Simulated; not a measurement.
Consider Gd2BCl, space group R-3m.

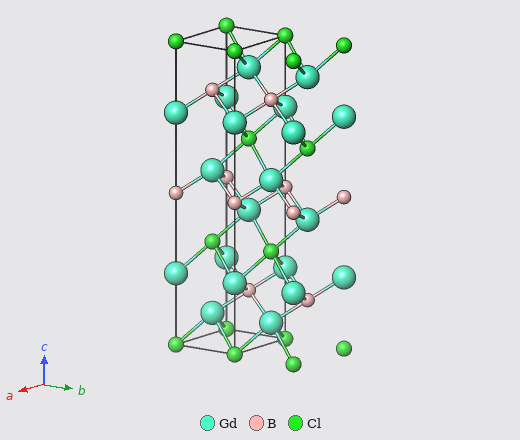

The structure (gadolinium teal, boron pink, chlorine green). Bonds to atoms that aren't drawn are left out. 1×2×1 conventional cells are drawn. Some periodic images of atoms are drawn too.

```
Gd B Cl
1.0
     1.91403    1.10506    6.65326
    -1.91403    1.10506    6.65326
     0.00000   -2.21013    6.65326
Gd B Cl
2 1 1
Direct
  0.76485 0.76485 0.76485
  0.23515 0.23515 0.23515
  0.50000 0.50000 0.50000
  0.00000 0.00000 0.00000
```

Computed with an electronic-structure code: PBEsol with U = 6 eV on Gd f; plane-wave spin-polarised DFT, collinear, default PAW files, self-consistent single point. Settings: cutoff 420 eV, 12×12×12 k-mesh, Fermi-Dirac occupations, smearing width 0.15 eV, search for lower states off, initial order antiferro +-, supercell matrix ([1, 0, 0], [0, 1, 0], [0, 0, 1]), start orbitals atoms, PAW set soft 2, starting moments 7 -7 0 0 μB. Functional: PBEsol with U = 6 eV on Gd f. This is not the lowest state: the start «antiferro q=(0,0,1/2) +−−+» had converged 1.4 meV an atom lower before its run was cut in a later stage, so the results are those of an excited state. The program's own search for lower states was off in the run that this rests on. The 4f shell is half filled, so it carries no orbital moment to first order.

Question: Predict the site moment.

By Hund's rule a half-filled 4f shell holds seven parallel spins, so Gd carries about 7 μB. Opposed moments of equal size cancel, so the cell has no net moment. Symmetry leaves 3 kinds of site among the 4 atoms, and equivalent atoms carry values of equal size. Of the site moment by atom, the largest in size is 7.00 μB, on Gd1.

Site moment by atom:

| atom | site moment (μB) |
| --- | --- |
| Gd1 | 7.00 |
| Gd2 | -7.00 |
| B3 | 0.00 |
| Cl4 | 0.00 |

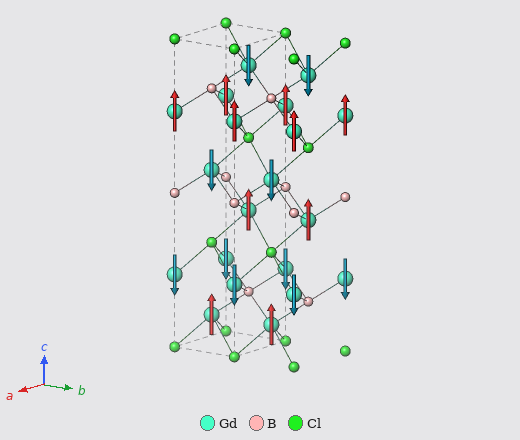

Site moment as arrows, the longest 7.00 μB. Up and down stand for the sign. Arrows give size and sign along the axis of quantisation, drawn up and down the page. The two directions have two colours.

Measured cost: 2.5 min on 2 threads of Arm Neoverse V2, shared host (SCF, PBEsol+U, spin-polarised, Gd2BCl, 4 atoms, k-mesh 12×12×12, cutoff 420 eV).

[Logs and program files are shortened in this print: banners, set-up blocks, solver, clock and traceback lines can be left out without a mark of their own.]

[Logs are printed without paths, hosts, clocks, repeated set-up lines and the standing remarks that a program may print on its own settings, such as how far it seeks lower states.]

[Hosts, paths, dates, database ids (printed as entryN), source tags and the programs' standing remarks are cut or masked in the printed files.]

[Where a cell is said to come from a database of computed structures, the database is the Materials Project.]
